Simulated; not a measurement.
# Which axis? Three views of NbPd₂

NbPd₂ in the orthorhombic space group Immm, a = 2.804 Å, b = 3.910 Å and c = 8.349 Å. The picture shows the structure after relaxing cell and atoms with PBEsol.

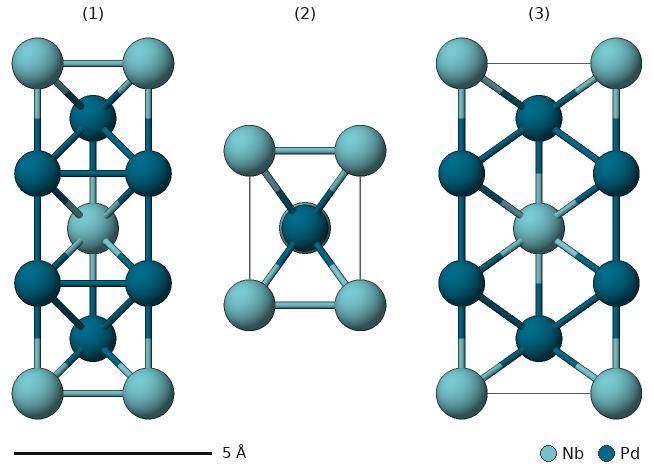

## Exercises

1. Panel (1) looks down which axis?
2. Panel (2) looks down which axis?
3. Panel (3) looks down which axis?

## Answers

1. Down b: its outline is spanned by a and c (2.80 by 8.35 Å), which the scale bar confirms.
2. Down c: its outline is spanned by a and b (2.80 by 3.91 Å), which the scale bar confirms.
3. Down a: its outline is spanned by b and c (3.91 by 8.35 Å), which the scale bar confirms.

Atoms that lie behind one another merge in such a view: the 19 balls drawn show at 11 places down a, 11 places down b and 5 places down c.

The structure is taken as given: this run doesn't tell whether it is the form that the compound takes at room conditions.

Cost of the run (cell relaxation, PBEsol, NbPd2, 3 atoms, k-mesh 17×17×17, cutoff 420 eV): 4 min of wall time on 1 thread of Arm Neoverse V2, shared host.
